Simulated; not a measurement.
# Atoms in CoCu₂SnS₄

CoCu₂SnS₄, tetragonal, space group I4̄2m (No. 121), a = 5.278 Å and c = 10.251 Å. This is the relaxed structure, by LDA.

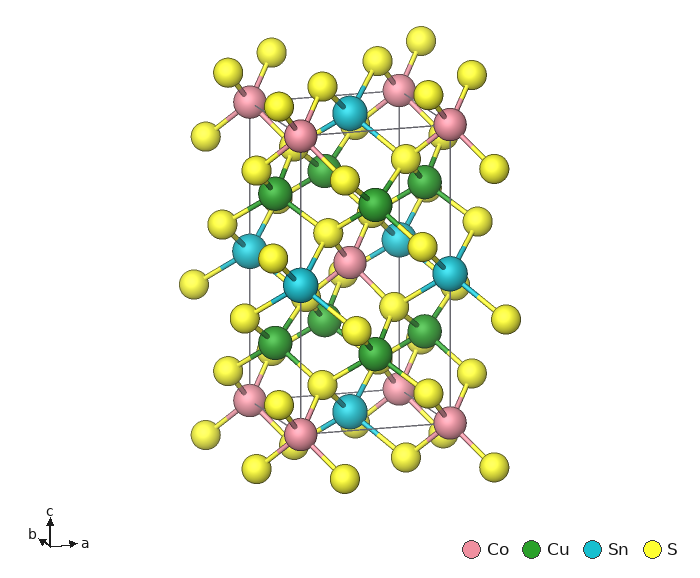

The frame is the conventional cell. Atoms beyond the cell are drawn where they complete the neighbours of those inside.

Around each Co lie four S, at the corners of a distorted tetrahedron, 2.13 Å away. Each Cu has four S neighbours, 2.23 Å away, at the corners of a tetrahedron. Around each Sn lie four S, at the corners of a tetrahedron, 2.49 Å away. No two CoS₄ tetrahedra have an atom in common. The CuS₄ tetrahedra share corners with one another. Each S is bound to one Co, two Cu and one Sn. Taken together, the bonds run through the whole crystal in three dimensions.

The conventional cell holds 2 formula units in 285.5 Å³, which makes a density of 5.04 g/cm³.

Run time: 3.1 min on 8 threads of Arm Neoverse V1, shared host (cell relaxation, LDA, spin-polarised, CoCu2SnS4, 8 atoms, k-mesh 8×8×8, cutoff 420 eV).
